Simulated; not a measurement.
# C₅H₈O₂S: single points with varied inputs

How do the results and run time of C₅H₈O₂S respond when the settings are drawn wide?

The runs use an electronic-structure code, Gaussian basis; the settings change from run to run.

**1. The molecule**

The geometry comes from an earlier relaxation with PBE0-D4 in a triple-zeta def2 set; it is a stationary point, not always the lowest conformer.

SMILES `CC1C=CCS1(=O)=O`, 16 atoms, charge 0, spin multiplicity 1.

Atoms are counted from 1 here; the program's logs count them from 0.

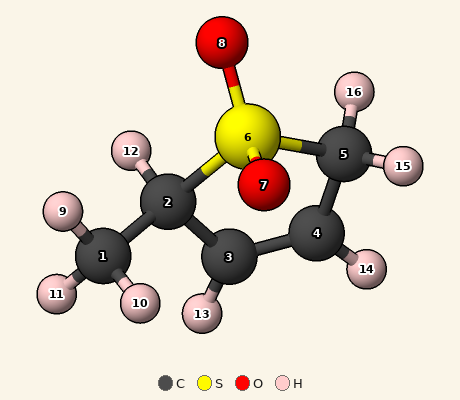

The structure; carbon dark grey, sulfur yellow, oxygen red, hydrogen pink; atoms are numbered from 1 in the order of the file.

**2. PBE/def2-TZVP**

in.yaml

```yaml
crystal:
  periodic: [false, false, false]
  atoms:
    - {symbol: C, position_ang: [2.000322, 0.528512, -0.169434]}
    - {symbol: C, position_ang: [0.776567, -0.217919, 0.323905]}
    - {symbol: C, position_ang: [0.122421, -1.110247, -0.680239]}
    - {symbol: C, position_ang: [-1.202353, -1.056796, -0.775052]}
    - {symbol: C, position_ang: [-1.900159, -0.110729, 0.141663]}
    - {symbol: S, position_ang: [-0.566274, 0.919543, 0.778765]}
    - {symbol: O, position_ang: [-0.474122, 2.094254, -0.045068]}
    - {symbol: O, position_ang: [-0.655235, 1.050519, 2.206954]}
    - {symbol: H, position_ang: [2.394268, 1.191214, 0.602386]}
    - {symbol: H, position_ang: [1.757648, 1.129165, -1.046043]}
    - {symbol: H, position_ang: [2.781461, -0.187511, -0.434635]}
    - {symbol: H, position_ang: [1.003525, -0.763373, 1.246210]}
    - {symbol: H, position_ang: [0.733144, -1.753329, -1.304383]}
    - {symbol: H, position_ang: [-1.768875, -1.653394, -1.480144]}
    - {symbol: H, position_ang: [-2.619997, 0.542991, -0.354575]}
    - {symbol: H, position_ang: [-2.382340, -0.602901, 0.989690]}
basis:
  gaussian: {orbitals: def2-TZVP}
hamiltonian: {xc: {name: PBE}}
output: {forces: true}
```

Run with:

```
> dft run in.yaml --threads 2 --pin off --events-out ev --progress --plain --max-ram 20480MiB --backend cuda --devices 0, --max-vram 18GiB
```

Output (excerpt; [...] marks lines left out):

```text
Functional definition: PBE
  name "PBE"
  cite "Perdew, Burke & Ernzerhof, Phys. Rev. Lett. 77, 3865 (1996) doi:10.1103/PhysRevLett.77.3865"
  parent pbe
[...]
1815 factors; their error is unknown
[...]
mean field -20232.27893499 eV, -743.5225369296 hartree, gradient 2.0e-5 eV, S^2 0.000000; 0 other end points of the search recorded, 0 dependent functions left out
[...]
reference -20232.27897952 eV, -743.5225385663 hartree; 35, 35 occupied and 267, 267 virtual orbitals, 1815 factors
Total energy: -20232.27897952 eV, -743.5225385663 hartree
Atom 0 at     2.000322     0.528512    -0.169434 Å, force     0.041855    -0.007217     0.013356 eV/Å
Atom 1 at     0.776567    -0.217919     0.323905 Å, force     0.170606    -0.173908    -0.144234 eV/Å
Atom 2 at     0.122421    -1.110247    -0.680239 Å, force     0.420212    -0.054148     0.043463 eV/Å
Atom 3 at    -1.202353    -1.056796    -0.775052 Å, force    -0.449869    -0.005835    -0.033078 eV/Å
Atom 4 at    -1.900159    -0.110729     0.141663 Å, force    -0.143559    -0.179215    -0.138513 eV/Å
Atom 5 at    -0.566274     0.919543     0.778765 Å, force    -0.036222    -0.474206    -0.149005 eV/Å
Atom 6 at    -0.474122     2.094254    -0.045068 Å, force     0.075883     1.044907    -0.761195 eV/Å
Atom 7 at    -0.655235     1.050519     2.206954 Å, force    -0.083998     0.101123     1.295201 eV/Å
Atom 8 at     2.394268     1.191214     0.602386 Å, force     0.106933     0.152112     0.162990 eV/Å
Atom 9 at     1.757648     1.129165    -1.046043 Å, force    -0.036401     0.136708    -0.198857 eV/Å
Atom 10 at     2.781461    -0.187511    -0.434635 Å, force     0.187535    -0.146353    -0.063330 eV/Å
Atom 11 at     1.003525    -0.763373     1.246210 Å, force     0.064525    -0.127594     0.220624 eV/Å
Atom 12 at     0.733144    -1.753329    -1.304383 Å, force     0.155771    -0.155677    -0.157180 eV/Å
Atom 13 at    -1.768875    -1.653394    -1.480144 Å, force    -0.145934    -0.144170    -0.177562 eV/Å
Atom 14 at    -2.619997     0.542991    -0.354575 Å, force    -0.191758     0.143340    -0.106320 eV/Å
Atom 15 at    -2.382340    -0.602901     0.989690 Å, force    -0.135579    -0.109867     0.193641 eV/Å
Dipole moment:     0.050368    -0.770627    -0.408675 e Å
```

It took 5.5 s on 1 × H100 (card shared with other runs) with 2 threads of AMD EPYC 7R13, shared host.

Largest force 1.302 eV/Å, dipole 4.20 D.

**3. B3LYP5/def2-TZVPP**

Set apart from the defaults: atoms shaken by 0.03 Å, density fitting with cc-pVTZ-jkfit, a grid of angular degree 47, high accuracy.

in.yaml

```yaml
crystal:
  periodic: [false, false, false]
  atoms:
    - {symbol: C, position_ang: [2.070782, 0.488436, -0.172059]}
    - {symbol: C, position_ang: [0.730079, -0.197111, 0.256801]}
    - {symbol: C, position_ang: [0.129370, -1.135113, -0.680214]}
    - {symbol: C, position_ang: [-1.208071, -1.107470, -0.745367]}
    - {symbol: C, position_ang: [-1.917205, -0.094220, 0.109703]}
    - {symbol: S, position_ang: [-0.638518, 0.972481, 0.764121]}
    - {symbol: O, position_ang: [-0.393455, 2.073340, -0.044500]}
    - {symbol: O, position_ang: [-0.627961, 1.070498, 2.230549]}
    - {symbol: H, position_ang: [2.444116, 1.247232, 0.559254]}
    - {symbol: H, position_ang: [1.814256, 1.099680, -1.067515]}
    - {symbol: H, position_ang: [2.743014, -0.177179, -0.399774]}
    - {symbol: H, position_ang: [0.958127, -0.784959, 1.303081]}
    - {symbol: H, position_ang: [0.734162, -1.761863, -1.303427]}
    - {symbol: H, position_ang: [-1.804085, -1.624619, -1.470757]}
    - {symbol: H, position_ang: [-2.629889, 0.570751, -0.351169]}
    - {symbol: H, position_ang: [-2.350405, -0.598252, 0.941918]}
basis:
  gaussian: {orbitals: def2-TZVPP, fitting: {mean_field: cc-pVTZ-jkfit}, final_grid: {core_spheres: 20, valence_spheres: 16, degree: 47}}
hamiltonian: {xc: {name: B3LYP5}}
accuracy: high
```

Launched as before.

Output (excerpt; [...] marks lines left out):

```text
Functional definition: B3LYP5
  name "B3LYP5"
  cite "Stephens, Devlin, Chabalowski & Frisch, J. Phys. Chem. 98, 11623 (1994) doi:10.1021/j100096a001"
  cite "Becke, Phys. Rev. A 38, 3098 (1988) doi:10.1103/PhysRevA.38.3098"
  cite "Lee, Yang & Parr, Phys. Rev. B 37, 785 (1988) doi:10.1103/PhysRevB.37.785"
  cite "Vosko, Wilk & Nusair, Can. J. Phys. 58, 1200 (1980) doi:10.1139/p80-159"
[...]
914 factors; integrals over basis functions are off by at most 1.3e0 eV
[...]
mean field -20240.42925292 eV, -743.8220555893 hartree, gradient 2.6e-8 eV, S^2 0.000000; 0 other end points of the search recorded, 0 dependent functions left out
reference -20240.42930274 eV, -743.8220574200 hartree; 35, 35 occupied and 336, 336 virtual orbitals, 914 factors
Total energy: -20240.42930274 eV, -743.8220574200 hartree
```

It took 5.5 s on 1 × H100 (card shared with other runs) with 2 threads of AMD EPYC 7R13, shared host.

**4. SVWN5/aug-cc-pVTZ**

This run has atoms shaken by 0.15 Å.

in.yaml

```yaml
crystal:
  periodic: [false, false, false]
  atoms:
    - {symbol: C, position_ang: [1.994358, 0.577169, -0.318836]}
    - {symbol: C, position_ang: [0.749143, -0.321590, 0.172001]}
    - {symbol: C, position_ang: [0.196780, -0.941740, -0.799955]}
    - {symbol: C, position_ang: [-1.307407, -1.073104, -0.574663]}
    - {symbol: C, position_ang: [-2.042081, -0.174793, 0.376898]}
    - {symbol: S, position_ang: [-0.689893, 0.924615, 0.642414]}
    - {symbol: O, position_ang: [-0.680274, 2.137260, -0.093566]}
    - {symbol: O, position_ang: [-0.426624, 1.081364, 2.120202]}
    - {symbol: H, position_ang: [2.297861, 1.238839, 0.707400]}
    - {symbol: H, position_ang: [1.851714, 1.257767, -1.170619]}
    - {symbol: H, position_ang: [2.942650, -0.088515, -0.270657]}
    - {symbol: H, position_ang: [1.064971, -0.580918, 1.379585]}
    - {symbol: H, position_ang: [0.482684, -1.724726, -1.242549]}
    - {symbol: H, position_ang: [-1.643725, -1.769091, -1.363989]}
    - {symbol: H, position_ang: [-2.221016, 0.528818, -0.209235]}
    - {symbol: H, position_ang: [-2.400557, -0.543378, 0.925130]}
basis:
  gaussian: {orbitals: aug-cc-pVTZ}
hamiltonian: {xc: {name: SVWN5}}
output: {forces: true}
```

Same command.

Output (excerpt; [...] marks lines left out):

```text
Functional definition: SVWN5
  name "SVWN5"
  cite "Dirac, Proc. Camb. Phil. Soc. 26, 376 (1930) doi:10.1017/S0305004100016108"
  cite "Slater, Phys. Rev. 81, 385 (1951) doi:10.1103/PhysRev.81.385"
  cite "Vosko, Wilk & Nusair, Can. J. Phys. 58, 1200 (1980) doi:10.1139/p80-159"
[...]
2272 factors; their error is unknown
[...]
mean field -20122.82465790 eV, -739.5001664374 hartree, gradient 1.2e-5 eV, S^2 0.000000; 0 other end points of the search recorded, 0 dependent functions left out
[...]
reference -20122.82473212 eV, -739.5001691649 hartree; 35, 35 occupied and 521, 521 virtual orbitals, 2272 factors
Total energy: -20122.82473212 eV, -739.5001691649 hartree
Atom 0 at     1.994358     0.577169    -0.318836 Å, force     1.121392     0.037001     4.787799 eV/Å
Atom 1 at     0.749143    -0.321590     0.172001 Å, force     5.661275     7.843943     6.850923 eV/Å
[...]
Atom 6 at    -0.680274     2.137260    -0.093566 Å, force    -0.983566     1.519127    -2.186020 eV/Å
Atom 7 at    -0.426624     1.081364     2.120202 Å, force    -0.966140     0.008365    -1.603876 eV/Å
Atom 8 at     2.297861     1.238839     0.707400 Å, force    -0.955731    -1.053822    -2.594266 eV/Å
Atom 9 at     1.851714     1.257767    -1.170619 Å, force     0.007413    -0.387629    -0.033238 eV/Å
Atom 10 at     2.942650    -0.088515    -0.270657 Å, force    -1.375242     0.725848    -0.900153 eV/Å
Atom 11 at     1.064971    -0.580918     1.379585 Å, force    -0.912624    -0.226187    -3.139695 eV/Å
Atom 12 at     0.482684    -1.724726    -1.242549 Å, force     2.914977    -5.909725    -4.357157 eV/Å
Atom 13 at    -1.643725    -1.769091    -1.363989 Å, force    -1.095675     0.301723     0.608553 eV/Å
Atom 14 at    -2.221016     0.528818    -0.209235 Å, force    -5.515483     5.784053    -5.520965 eV/Å
Atom 15 at    -2.400557    -0.543378     0.925130 Å, force   -16.486421   -15.276126    24.958479 eV/Å
Dipole moment:    -0.032404    -0.803755    -0.480300 e Å
```

Run time: 9 s. Hardware: 1 × H100 (card shared with other runs) with 2 threads of AMD EPYC 7R13, shared host; peak host memory 1.1 GiB.

Largest force 33.587 eV/Å, dipole 4.50 D.

**5. r2SCAN/x2c-TZVPPall**

Options: charge +1, multiplicity 2, restricted open-shell orbitals, coordinates scaled by 0.92, D4 dispersion, relativity set to none, the search for lower states set to full.

in.yaml

```yaml
crystal:
  periodic: [false, false, false]
  atoms:
    - {symbol: C, position_ang: [1.840296, 0.486231, -0.155879]}
    - {symbol: C, position_ang: [0.714441, -0.200486, 0.297993]}
    - {symbol: C, position_ang: [0.112627, -1.021427, -0.625820]}
    - {symbol: C, position_ang: [-1.106165, -0.972252, -0.713048]}
    - {symbol: C, position_ang: [-1.748147, -0.101871, 0.130330]}
    - {symbol: S, position_ang: [-0.520972, 0.845980, 0.716464]}
    - {symbol: O, position_ang: [-0.436192, 1.926714, -0.041463]}
    - {symbol: O, position_ang: [-0.602816, 0.966478, 2.030397]}
    - {symbol: H, position_ang: [2.202727, 1.095917, 0.554195]}
    - {symbol: H, position_ang: [1.617036, 1.038832, -0.962359]}
    - {symbol: H, position_ang: [2.558944, -0.172510, -0.399864]}
    - {symbol: H, position_ang: [0.923243, -0.702303, 1.146513]}
    - {symbol: H, position_ang: [0.674493, -1.613063, -1.200032]}
    - {symbol: H, position_ang: [-1.627365, -1.521123, -1.361733]}
    - {symbol: H, position_ang: [-2.410397, 0.499552, -0.326209]}
    - {symbol: H, position_ang: [-2.191753, -0.554669, 0.910515]}
basis:
  gaussian: {orbitals: x2c-TZVPPall}
total_charge: 1
magnetization: {spin_polarized: false, initial_magnetization: 1}
hamiltonian: {xc: {name: r2SCAN}, dispersion: d4, pseudopotentials: {relativity: none}}
scf: {lower_state_search: full}
output: {forces: true}
```

The command is unchanged.

Output (excerpt; [...] marks lines left out):

```text
Functional definition: r2SCAN
  name "r2SCAN"
  cite "Furness, Kaplan, Ning, Perdew & Sun, J. Phys. Chem. Lett. 11, 8208 (2020) doi:10.1021/acs.jpclett.0c02405"
  cite "Furness, Kaplan, Ning, Perdew & Sun, J. Phys. Chem. Lett. 11, 9248 (2020) doi:10.1021/acs.jpclett.0c03077"
  parent r2scan
[...]
1966 factors; their error is unknown
[...]
mean field -20223.02155336 eV, -743.1823344297 hartree, gradient 1.2e-5 eV, S^2 0.750000; 15 other end points of the search recorded, 0 dependent functions left out
[...]
reference -20223.02156681 eV, -743.1823349239 hartree; 35, 34 occupied and 336, 337 virtual orbitals, 1966 factors
WARN: the results are in doubt because the basis set is contracted for relativity, which is off
Total energy: -20223.13518256 eV, -743.1865102257 hartree
Atom 0 at     1.840296     0.486231    -0.155879 Å, force     0.898907     0.166848    -0.251357 eV/Å
[...]
Atom 6 at    -0.436192     1.926714    -0.041463 Å, force     1.178666     8.593702    -6.533722 eV/Å
Atom 7 at    -0.602816     0.966478     2.030397 Å, force    -0.697045     0.512521    11.355389 eV/Å
Atom 8 at     2.202727     1.095917     0.554195 Å, force     1.586308     2.229246     2.628978 eV/Å
Atom 9 at     1.617036     1.038832    -0.962359 Å, force    -0.612147     1.978730    -3.120279 eV/Å
Atom 10 at     2.558944    -0.172510    -0.399864 Å, force     2.963659    -2.300071    -0.925154 eV/Å
Atom 11 at     0.923243    -0.702303     1.146513 Å, force     0.563201    -1.723620     3.613323 eV/Å
Atom 12 at     0.674493    -1.613063    -1.200032 Å, force     2.424487    -1.961067    -2.591411 eV/Å
Atom 13 at    -1.627365    -1.521123    -1.361733 Å, force    -2.269453    -2.643750    -2.204243 eV/Å
Atom 14 at    -2.410397     0.499552    -0.326209 Å, force    -2.706914     2.492721    -1.446077 eV/Å
Atom 15 at    -2.191753    -0.554669     0.910515 Å, force    -2.404127    -2.179518     2.629394 eV/Å
Dipole moment:    -0.022512    -1.045592    -0.543027 e Å
In doubt: the basis set is contracted for relativity, which is off
```

Run time: 64 s. Hardware: 1 × H100 (card shared with other runs) with 2 threads of AMD EPYC 7R13, shared host; peak host memory 1.1 GiB.

Largest force 11.388 eV/Å. The log holds a warning on this run.

**6. SPW92/6-31G**

Options: a grid of angular degree 11, relativity set to scalar, high accuracy.

in.yaml

```yaml
crystal:
  periodic: [false, false, false]
  atoms:
    - {symbol: C, position_ang: [2.000322, 0.528512, -0.169434]}
    - {symbol: C, position_ang: [0.776567, -0.217919, 0.323905]}
    - {symbol: C, position_ang: [0.122421, -1.110247, -0.680239]}
    - {symbol: C, position_ang: [-1.202353, -1.056796, -0.775052]}
    - {symbol: C, position_ang: [-1.900159, -0.110729, 0.141663]}
    - {symbol: S, position_ang: [-0.566274, 0.919543, 0.778765]}
    - {symbol: O, position_ang: [-0.474122, 2.094254, -0.045068]}
    - {symbol: O, position_ang: [-0.655235, 1.050519, 2.206954]}
    - {symbol: H, position_ang: [2.394268, 1.191214, 0.602386]}
    - {symbol: H, position_ang: [1.757648, 1.129165, -1.046043]}
    - {symbol: H, position_ang: [2.781461, -0.187511, -0.434635]}
    - {symbol: H, position_ang: [1.003525, -0.763373, 1.246210]}
    - {symbol: H, position_ang: [0.733144, -1.753329, -1.304383]}
    - {symbol: H, position_ang: [-1.768875, -1.653394, -1.480144]}
    - {symbol: H, position_ang: [-2.619997, 0.542991, -0.354575]}
    - {symbol: H, position_ang: [-2.382340, -0.602901, 0.989690]}
basis:
  gaussian: {orbitals: 6-31G, final_grid: {core_spheres: 5, valence_spheres: 4, degree: 11}}
hamiltonian: {xc: {name: SPW92}, pseudopotentials: {relativity: scalar}}
accuracy: high
output: {forces: true}
```

Run with:

```
> dft run in.yaml --threads 2 --pin off --events-out ev --progress --plain --max-ram 20480MiB --backend cpu
```

Output (excerpt; [...] marks lines left out):

```text
Functional definition: SPW92
  name "SPW92"
  cite "Dirac, Proc. Camb. Phil. Soc. 26, 376 (1930) doi:10.1017/S0305004100016108"
  cite "Slater, Phys. Rev. 81, 385 (1951) doi:10.1103/PhysRev.81.385"
  cite "Perdew & Wang, Phys. Rev. B 45, 13244 (1992) doi:10.1103/PhysRevB.45.13244"
[...]
2436 factors; integrals over basis functions are off by at most 4.8e-9 eV
[...]
mean field -20149.12929681 eV, -740.4668440875 hartree, gradient 9.7e-9 eV, S^2 0.000000; 0 other end points of the search recorded, 0 dependent functions left out
[...]
reference -20149.12929803 eV, -740.4668441322 hartree; 35, 35 occupied and 57, 57 virtual orbitals, 2436 factors
Total energy: -20149.12929803 eV, -740.4668441322 hartree
Relativity: scalar
Atom 0 at     2.000322     0.528512    -0.169434 Å, force    -0.613016    -0.383681     0.306941 eV/Å
[...]
Atom 6 at    -0.474122     2.094254    -0.045068 Å, force     0.720016     8.958213    -6.308933 eV/Å
Atom 7 at    -0.655235     1.050519     2.206954 Å, force    -0.607682     1.012991    10.893797 eV/Å
Atom 8 at     2.394268     1.191214     0.602386 Å, force     0.177044     0.343825     0.318551 eV/Å
Atom 9 at     1.757648     1.129165    -1.046043 Å, force    -0.150937     0.356326    -0.454562 eV/Å
Atom 10 at     2.781461    -0.187511    -0.434635 Å, force     0.360974    -0.234806    -0.103307 eV/Å
Atom 11 at     1.003525    -0.763373     1.246210 Å, force     0.001407    -0.203589     0.466292 eV/Å
Atom 12 at     0.733144    -1.753329    -1.304383 Å, force     0.334807    -0.145372    -0.190290 eV/Å
Atom 13 at    -1.768875    -1.653394    -1.480144 Å, force    -0.305497    -0.192491    -0.277964 eV/Å
Atom 14 at    -2.619997     0.542991    -0.354575 Å, force    -0.261487     0.361827    -0.155012 eV/Å
Atom 15 at    -2.382340    -0.602901     0.989690 Å, force    -0.213886    -0.056685     0.454987 eV/Å
Dipole moment:     0.077525    -0.998183    -0.534270 e Å
```

Wall time 4.3 s (2 threads of AMD EPYC 7R13, shared host).

Largest force 10.980 eV/Å, dipole 5.45 D.

**7. revPBE0/6-31G***

Edit in.yaml of step 6 so:

```diff
@@ -20,5 +20,4 @@
 basis:
-  gaussian: {orbitals: 6-31G, final_grid: {core_spheres: 5, valence_spheres: 4, degree: 11}}
-hamiltonian: {xc: {name: SPW92}, pseudopotentials: {relativity: scalar}}
-accuracy: high
+  gaussian: {orbitals: "6-31G*"}
+hamiltonian: {xc: {name: revPBE0}}
 output: {forces: true}
```

Launched as before.

Output (excerpt; [...] marks lines left out):

```text
Functional definition: revPBE0
  name "revPBE0"
  cite "Zhang & Yang, Phys. Rev. Lett. 80, 890 (1998) doi:10.1103/PhysRevLett.80.890"
  cite "Adamo & Barone, J. Chem. Phys. 110, 6158 (1999) doi:10.1063/1.478522"
  cite "Perdew, Burke & Ernzerhof, Phys. Rev. Lett. 77, 3865 (1996) doi:10.1103/PhysRevLett.77.3865"
[...]
1398 factors; integrals over basis functions are off by at most 1.3e-3 eV
[...]
mean field -20236.32457767 eV, -743.6712115559 hartree, gradient 1.3e-5 eV, S^2 0.000000; 0 other end points of the search recorded, 0 dependent functions left out
[...]
reference -20236.32460055 eV, -743.6712123968 hartree; 35, 35 occupied and 105, 105 virtual orbitals, 1398 factors
Total energy: -20236.32460055 eV, -743.6712123968 hartree
Atom 0 at     2.000322     0.528512    -0.169434 Å, force     0.138590     0.081631    -0.056209 eV/Å
[...]
Atom 6 at    -0.474122     2.094254    -0.045068 Å, force     0.114358     1.523768    -1.106903 eV/Å
Atom 7 at    -0.655235     1.050519     2.206954 Å, force    -0.120226     0.117060     1.915374 eV/Å
Atom 8 at     2.394268     1.191214     0.602386 Å, force     0.060616     0.065906     0.075971 eV/Å
Atom 9 at     1.757648     1.129165    -1.046043 Å, force    -0.002689     0.062619    -0.087831 eV/Å
Atom 10 at     2.781461    -0.187511    -0.434635 Å, force     0.091475    -0.061268    -0.031482 eV/Å
Atom 11 at     1.003525    -0.763373     1.246210 Å, force     0.063649    -0.066216     0.070458 eV/Å
Atom 12 at     0.733144    -1.753329    -1.304383 Å, force     0.064527    -0.066665    -0.055908 eV/Å
Atom 13 at    -1.768875    -1.653394    -1.480144 Å, force    -0.074095    -0.059087    -0.063729 eV/Å
Atom 14 at    -2.619997     0.542991    -0.354575 Å, force    -0.102865     0.043660    -0.044181 eV/Å
Atom 15 at    -2.382340    -0.602901     0.989690 Å, force    -0.090357    -0.059998     0.062997 eV/Å
Dipole moment:     0.052894    -0.840613    -0.445849 e Å
```

Run time: 4.4 s. Hardware: 2 threads of AMD EPYC 7R13, shared host.

Largest force 1.923 eV/Å, dipole 4.58 D.

**8. B3LYP/def2-SVP**

Set apart from the defaults: charge -1, multiplicity 2, D3(BJ) dispersion, high accuracy.

Edit in.yaml of step 7 so:

```diff
@@ -20,4 +20,6 @@
 basis:
-  gaussian: {orbitals: "6-31G*"}
-hamiltonian: {xc: {name: revPBE0}}
-output: {forces: true}
+  gaussian: {orbitals: def2-SVP}
+total_charge: -1
+magnetization: {spin_polarized: true, initial_magnetization: 1}
+hamiltonian: {xc: {name: B3LYP}, dispersion: d3bj}
+accuracy: high
```

Launched as before.

Output (excerpt; [...] marks lines left out):

```text
Functional definition: B3LYP
  name "B3LYP"
  cite "Stephens, Devlin, Chabalowski & Frisch, J. Phys. Chem. 98, 11623 (1994) doi:10.1021/j100096a001"
  cite "Becke, Phys. Rev. A 38, 3098 (1988) doi:10.1103/PhysRevA.38.3098"
  cite "Lee, Yang & Parr, Phys. Rev. B 37, 785 (1988) doi:10.1103/PhysRevB.37.785"
  cite "Vosko, Wilk & Nusair, Can. J. Phys. 58, 1200 (1980) doi:10.1139/p80-159"
[...]
3785 factors; integrals over basis functions are off by at most 7.9e-9 eV
[...]
mean field -20230.69303906 eV, -743.4642563292 hartree, gradient 4.5e-8 eV, S^2 0.752772; 3 other end points of the search recorded, 0 dependent functions left out
reference -20230.69308532 eV, -743.4642580291 hartree; 36, 35 occupied and 120, 121 virtual orbitals, 3785 factors
Total energy: -20231.52804866 eV, -743.4949423662 hartree
```

Wall time 24 s (2 threads of AMD EPYC 7R13, shared host); peak memory 1.3 GiB.

⟨S²⟩ 0.753.

(Part 1 of 2 ends here.)
